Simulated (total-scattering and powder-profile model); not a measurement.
# A simulated diffractometer scan of Co₂Ge

Co₂Ge (space group Pnma, No. 62); a = 4.988 Å, b = 3.816 Å and c = 7.144 Å (computed by DFT). The scan is simulated, not measured: kinematic lines for Cu Kα₁ and Kα₂ radiation, an instrument's peak width, crystallites of 25 nm and a microstrain of 0.05 %, a background and counting noise; each point is the mean of four steps.

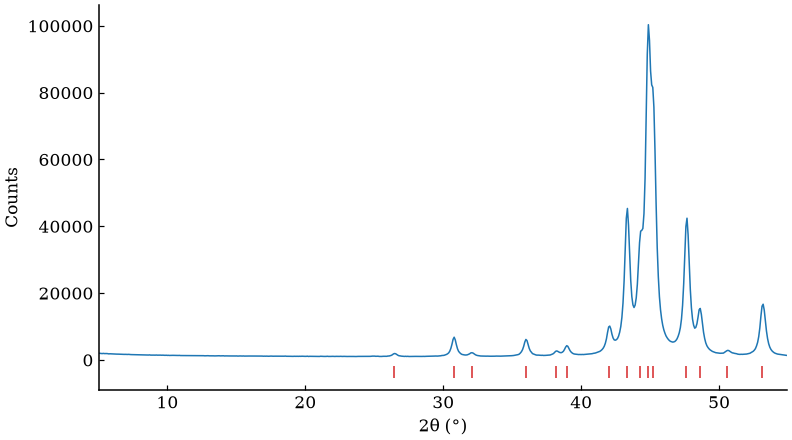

The ticks mark the lines that reach 0.4 % of the strongest. Of the 11 that reach 3 % of the strongest, nine form maxima of their own and two merge with neighbours. The highest peak, at 44.87°, is made mainly by two lines that merge: (013) and (211). Kα₂ sets a second peak of half the height beside each line, 0.14° higher for (203) at 53.1°, where a line is 0.42° wide, so that the two merge.
